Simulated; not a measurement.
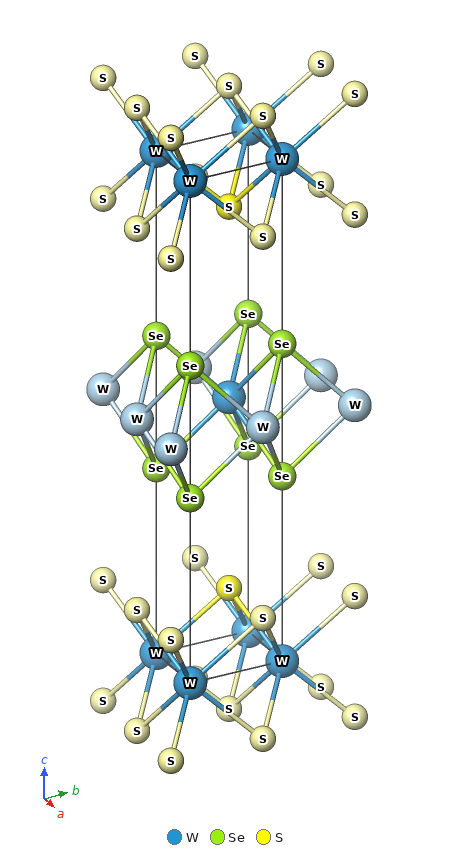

Ball-and-stick representation of a periodic structure, projected slightly off an axis. One conventional unit cell is outlined, and atoms on its boundary appear in each equivalent place. Atoms just outside the outline that bond to atoms inside are added, in fainter colours.

WSeS, space group P-6m2 (No. 187), a = 3.232 Å, b = 3.232 Å, c = 12.831 Å, α = 90.00°, β = 90.00°, γ = 120.00°. The cell started as a structure listed in the Materials Project. Earlier steps of the study, as a rule a relaxation of our own, may have changed the cell and positions, so they can lie some per cent off the listed ones. It was run through an electronic-structure code as a DFT input.

This one geometry was computed with an electronic-structure code (DFT, plane waves, PAW) at six levels of theory: dielectric-dependent PBE0 (fraction 1/eps_inf of PBE), PBE0, HSE06, LDA, PBE with spin-orbit coupling and r2SCANh.

Q: Which level gives the highest pressure at this volume, and what does that say about its equilibrium volume?

A: Highest: PBE with spin-orbit coupling (3.3 GPa), which points to the largest equilibrium volume. Lowest, with the smallest volume: LDA (-4.4 GPa). Levels within 0.5 GPa of each other can't be told apart.

Q: How does the band gap change with the level of theory?

A: PBE with spin-orbit coupling: a gap of 0.62 eV, direct; LDA: a gap of 0.76 eV, indirect; dielectric-dependent PBE0 (fraction 1/eps_inf of PBE): a gap of 1.13 eV, indirect; HSE06: a gap of 1.19 eV, indirect; r2SCANh: a gap of 1.26 eV, indirect; PBE0: a gap of 1.82 eV, indirect.

Q: Collect the results in a table.

A:
| level | cutoff (eV) | k-mesh of the run's cell | gap (eV) | pressure (GPa) |
| --- | --- | --- | --- | --- |
| dielectric-dependent PBE0 (fraction 1/eps_inf of PBE) | 420 | 6×6×2 | 1.13 | 1.9 |
| PBE0 | 420 | 6×6×2 | 1.82 | -1.0 |
| HSE06 | 420 | 6×6×2 | 1.19 | -1.0 |
| LDA | 420 | 12×12×2 | 0.76 | -4.4 |
| PBE with spin-orbit coupling | 420 | 12×12×2 | 0.62 | 3.3 |
| r2SCANh | 500 | 6×6×2 | 1.26 | -0.1 |

Gaps are taken on the k-mesh or band path of each run.

Time and hardware: 6 timed runs behind this (inputs of 6 atoms) took 5.8 s to 3.4 min of wall time each (median 99 s), on 4 threads of Arm Neoverse V1. For example: LDA single point, 5.8 s; PBE0 single point, 96 s; HSE06 single point, 1.7 min; r2SCANh single point, 1.9 min. Launch command: `dft run input.yaml --threads 4 --pin off --max-ram 5529MiB --backend cpu --events-out ev --progress --plain --runs-dir out`. This isn't a like-for-like benchmark. The hosts were shared, and the program was a development build.
